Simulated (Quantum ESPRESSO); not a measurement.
# Phonon dispersion of BP

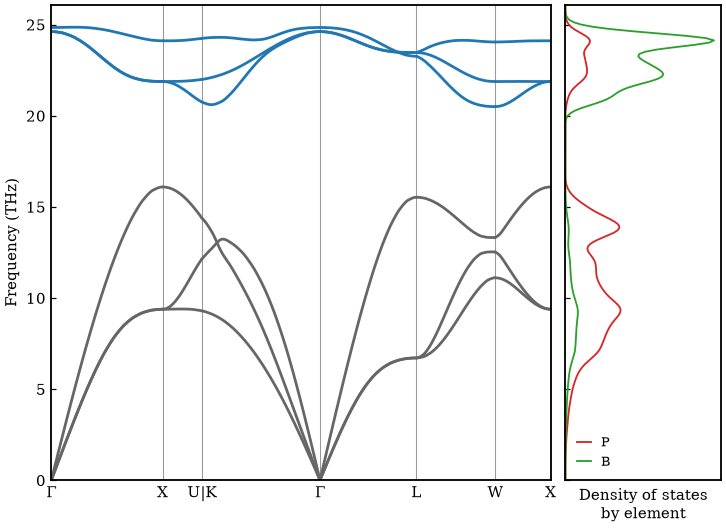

BP in the cubic space group F4̄3m, a = 4.487 Å. Frequencies computed with LDA in Quantum ESPRESSO by linear response on a 4 × 4 × 4 mesh of wavevectors, at the computed lattice constants. Acoustic and optical branches have colours of their own. The density of states beside it is slightly smoothed.

Between 16.09 and 20.50 THz there are no modes; this gap parts the acoustic from the optical branches. P has most of the kinetic energy under the gap (about 85 %), B over it (about 85 %). With these modes the heat capacity at 300 K is 58 % of the Dulong–Petit value.

| point | frequencies (THz) |
| --- | --- |
| Γ | 0.00 (3×), 24.62 (2×), 24.84 |
| X | 9.38 (2×), 16.09, 21.88 (2×), 24.11 |
| U, K | 9.29, 12.15, 14.38, 20.75, 21.99, 24.24 |
| L | 6.71 (2×), 15.53, 23.26, 23.46 (2×) |
| W | 11.11, 12.52, 13.32, 20.50, 21.88, 24.05 |

Wall times in the study that this comes from, which may hold more runs than are used here (LDA, BP, 2 atoms, k-mesh 12×12×12, cutoff 84 Ry), on shared hosts:

| program | run | q-mesh | hardware | wall time |
| --- | --- | --- | --- | --- |
| Quantum ESPRESSO's pw.x | SCF | – | 4 MPI ranks of Arm Neoverse V2 | 4.4 s |
| Quantum ESPRESSO's ph.x | phonons by linear response | 4×4×4 | 4 MPI ranks of Arm Neoverse V2 | 36 min |
| Quantum ESPRESSO's matdyn.x | phonon dispersion | 4×4×4 | 1 thread of Arm Neoverse V2 | 0.48 s |

Each time is that of one step. Some steps read the files of earlier runs, which need not all be listed here.

[This study's Quantum ESPRESSO runs used version 7.5.]
